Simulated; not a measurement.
## Run report: Ti12NO23, field-gradient calculation (part 1 of 4)

- system: Ti12NO23 (defect cell, 36 atoms in the cell)
- method: DFT, PBE, plane-wave PAW, default files, scalar-relativistic, spin-polarised

The structure derives from an entry of the Crystallography Open Database. It belongs to a series of runs on one base structure; here: N on a O site, charge +0, host positions. Figures and captions count atoms from 1; the log counts them from 0 in places.

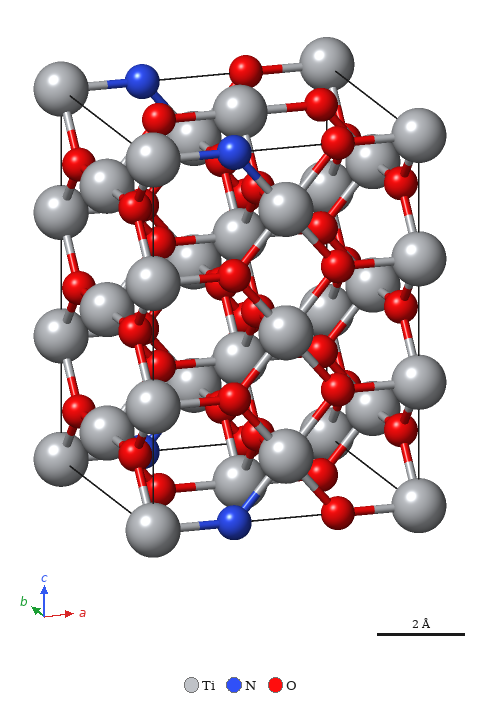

Figure 1. The structure as given in the input (ball-and-stick view of the cell of the calculation, seen slightly off an axis). Near neighbours in the crystal (not all of them lie inside the picture): Ti has 1 N at 1.95 to 1.98 Å and 5 O at 1.95 to 1.98 Å; Ti has 6 O at 1.95 to 1.98 Å; N has 3 Ti at 1.95 to 1.98 Å; O has 3 Ti at 1.95 to 1.98 Å.

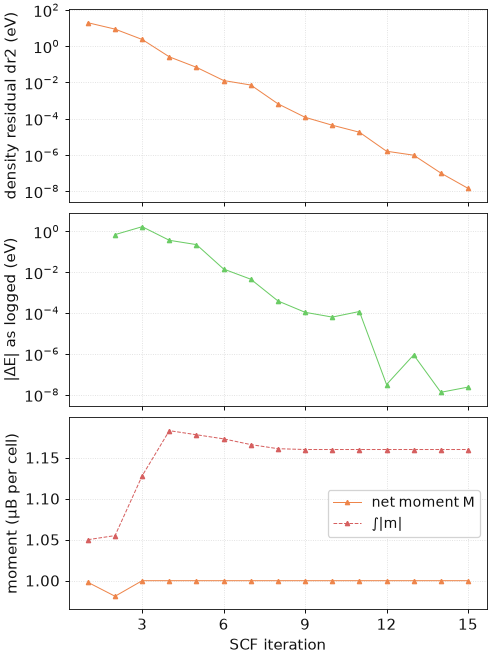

Figure 2. Convergence of the self-consistent field: density residual dr2, size of the energy change and magnetic moment against the SCF iteration. The residual falls at every step. The net moment stays at 1.0 μB per cell.

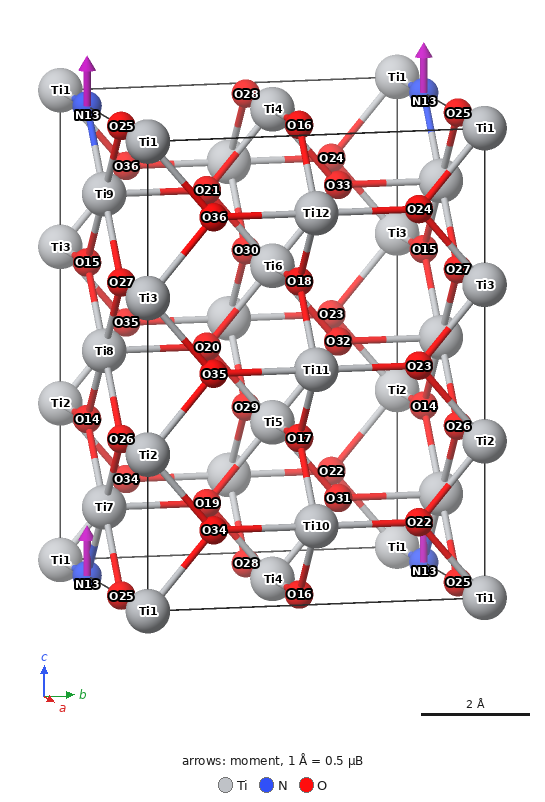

Figure 3. Magnetic moments of the sites as pink arrows (ball-and-stick view of the cell of the calculation, seen slightly off an axis; atoms are numbered from 1 in the order of the input); small moments hardly show. The run is collinear, so the axis drawn is arbitrary. Site moments: N13 (0.48 μB). They are counted near the atoms and needn't add up to the moment of the cell.

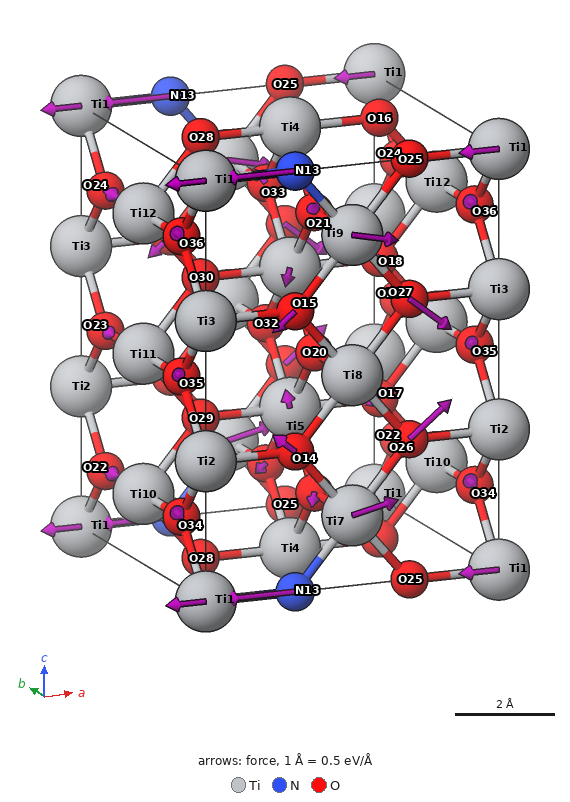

Figure 4. Forces on the atoms as pink arrows (ball-and-stick view of the cell of the calculation, seen slightly off an axis; atoms are numbered from 1 in the order of the input); the smallest are left out. The largest act on N13 (0.81 eV/Å); O26, O27 (0.61 eV/Å); Ti7, Ti9 (0.54 eV/Å); Ti1 (0.46 eV/Å), among others. The geometry is not a stationary point of this energy.

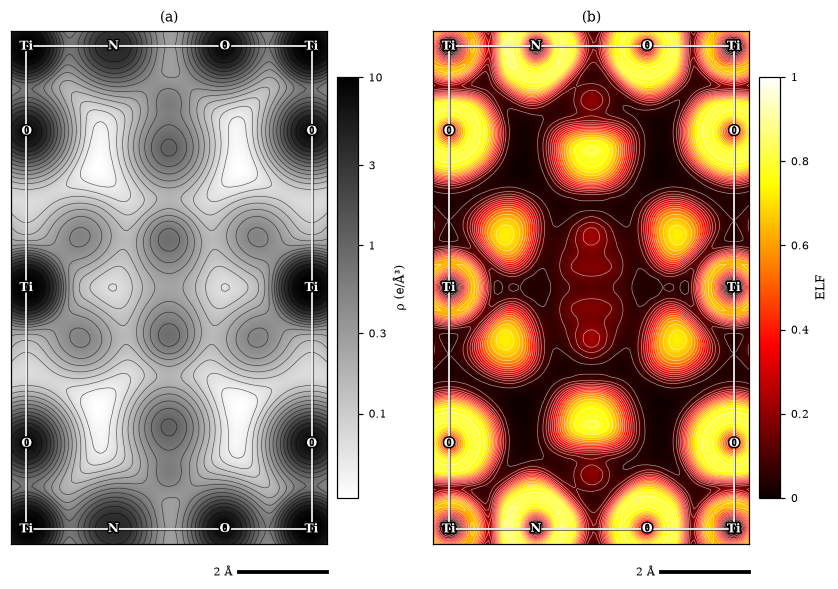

Figure 5. (a) valence electron density; (b) electron localisation function on the (011̄) plane of the calculation cell. The plane passes through Ti, N and O nuclei. Ti–O (1.95 Å): ρ is about 0.73 e/Å³ halfway; the ELF is about 0.20 at the midpoint. Away from the nuclei the density in this plane falls to 0.03 e/Å³ at its lowest. The strong features right at Ti lie inside the PAW spheres (semicore, d or f shells) and say nothing about bonding. In a PAW calculation such maps are meaningful between the atoms, not at the nuclei.

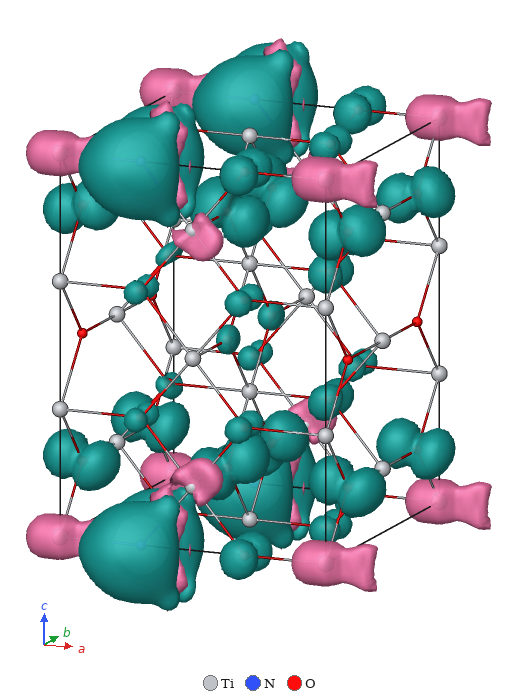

Figure 6. Isosurfaces of the spin density (up minus down) at +0.006 (teal) and −0.006 e/Å³ (pink), seen slightly off an axis. Sticks mark near contacts. The outline is the calculation cell. The largest spin moments sit on N: +0.5 μB in one cell of 36 atoms: a single local moment. The cell of the calculation (36 atoms) carries 1.0 μB net.

These pictures come from the run below.

### Input file
```yaml
crystal:
  lattice:
    - [4.5922, 4.5922, 0.0]
    - [-4.5922, 4.5922, 0.0]
    - [0.0, 0.0, 8.8722]
  atoms:
    - { symbol: Ti, position: [0.0, 0.0, 0.0] }
    - { symbol: Ti, position: [0.0, 0.0, 0.3333333333] }
    - { symbol: Ti, position: [0.0, 0.0, 0.6666666667] }
    - { symbol: Ti, position: [0.5, 0.5, 0.0] }
    - { symbol: Ti, position: [0.5, 0.5, 0.3333333333] }
    - { symbol: Ti, position: [0.5, 0.5, 0.6666666667] }
    - { symbol: Ti, position: [0.5, 0.0, 0.1666666667] }
    - { symbol: Ti, position: [0.5, 0.0, 0.5] }
    - { symbol: Ti, position: [0.5, 0.0, 0.8333333333] }
    - { symbol: Ti, position: [0.0, 0.5, 0.1666666667] }
    - { symbol: Ti, position: [0.0, 0.5, 0.5] }
    - { symbol: Ti, position: [0.0, 0.5, 0.8333333333] }
    - { symbol: "N", position: [0.30496, 0.0, 0.0], spin: 1.0 }
    - { symbol: O, position: [0.30496, 0.0, 0.3333333333] }
    - { symbol: O, position: [0.30496, 0.0, 0.6666666667] }
    - { symbol: O, position: [0.80496, 0.5, 0.0] }
    - { symbol: O, position: [0.80496, 0.5, 0.3333333333] }
    - { symbol: O, position: [0.80496, 0.5, 0.6666666667] }
    - { symbol: O, position: [0.5, 0.30496, 0.1666666667] }
    - { symbol: O, position: [0.5, 0.30496, 0.5] }
    - { symbol: O, position: [0.5, 0.30496, 0.8333333333] }
    - { symbol: O, position: [0.0, 0.80496, 0.1666666667] }
    - { symbol: O, position: [0.0, 0.80496, 0.5] }
    - { symbol: O, position: [0.0, 0.80496, 0.8333333333] }
    - { symbol: O, position: [0.69504, 0.0, 0.0] }
    - { symbol: O, position: [0.69504, 0.0, 0.3333333333] }
    - { symbol: O, position: [0.69504, 0.0, 0.6666666667] }
    - { symbol: O, position: [0.19504, 0.5, 0.0] }
    - { symbol: O, position: [0.19504, 0.5, 0.3333333333] }
    - { symbol: O, position: [0.19504, 0.5, 0.6666666667] }
    - { symbol: O, position: [0.5, 0.69504, 0.1666666667] }
    - { symbol: O, position: [0.5, 0.69504, 0.5] }
    - { symbol: O, position: [0.5, 0.69504, 0.8333333333] }
    - { symbol: O, position: [0.0, 0.19504, 0.1666666667] }
    - { symbol: O, position: [0.0, 0.19504, 0.5] }
    - { symbol: O, position: [0.0, 0.19504, 0.8333333333] }
magnetization:
  spin_polarized: true
kpoints:
  mp_grid: { grid: [3, 3, 2] }
scf:
  occupations: { method: fermi_dirac, width: 0.01 }
hamiltonian:
  xc: pbe
  pseudopotentials: { kind: paw }
output:
  forces: true
  stress: true
  populations: true
  efg:
    quadrupole_moments_barn: { Ti: 0.247, "N": 0.02044, O: -0.02558 }
    contact_densities: true
  write_density: true
  write_potential: true
  elf: true
  volumetric_format: npy
```

Launch command:
```bash
dft run input.yaml --threads 4 --pin off --max-ram 8192MiB --backend cpu --events-out ev --progress --plain --runs-dir out
```

### Output
```
Engine: dft, aarch64-unknown-linux-gnu
Pseudopotentials: kind: paw
Pseudopotential: Ti, paw, valence charge 12, recommended cutoff 420 eV (normal), Ti.paw
Pseudopotential: N, paw, valence charge 5, recommended cutoff 420 eV (normal), N.paw
Pseudopotential: O, paw, valence charge 6, recommended cutoff 420 eV (normal), O.paw
Functional definition: PBE
  parameter kappa = 0.804
  parameter beta = 0.06672455060314922
  exchange = pbe_x(kappa = kappa, mu = beta*pi^2/3)
  correlation = pbe_c(beta = beta)
Crystal: 36 atoms, lattice volume = 374.199 Å³
Basis set: ecut = 420 eV, 7337 PW (Γ), exchange–correlation on 90×90×120 points (8 copies of the dense FFT grid, shifted against one another)
Bands: 180, of which v1, the nominal top of the filled ones, is band 144 counted from 1 (143 counted from 0)
Symmetry: 4 space group operations
Space group: Pmm2 (ITA 25), of the structure as read, at distance tolerance 7.2e-5 Å
Magnetic group: BNS 25.57 (UNI 155), of the structure as read, at distance tolerance 7.2e-5 Å
k-points: 8 of 18 (time reversal used)
Non-local potential: Ti, projectors of the file, l = 0: 3, l = 1: 2, l = 2: 3, l = 3: 1
Non-local potential: N, projectors of the file, l = 0: 2, l = 1: 2, l = 2: 1
Non-local potential: O, projectors of the file, l = 0: 2, l = 1: 2, l = 2: 1
PAW form: soft (Blöchl's): semilocal exchange-correlation on the pseudo side does not see the compensation charge
PAW one-centre angular grid: Ti, 590 points (default); XC on 64 Gauss nodes
PAW one-centre angular grid: N, 110 points (default); XC on 64 Gauss nodes
PAW one-centre angular grid: O, 110 points (default); XC on 64 Gauss nodes
Initial density: superposition of atomic densities (chi_scale 0.1, normalization cell, long waves kept (reshape's long-wave potential 0.24 eV rms))
Starting moments: Σ|m| = 1 μB on 1 of 36 sites
Initial wavefunctions: pseudopotential atomic-orbital guess
Functional: x = pbe(κ = 0.804, μ = 0.2195149727645171), c = pbe(β = 0.06672455060314922)
```

The run behind this (36 atoms in its input) took 86 s of wall time on 4 threads of Arm Neoverse V2, with a peak memory of 2 GiB. The machine was shared, so the time is rough. The program was a development build.
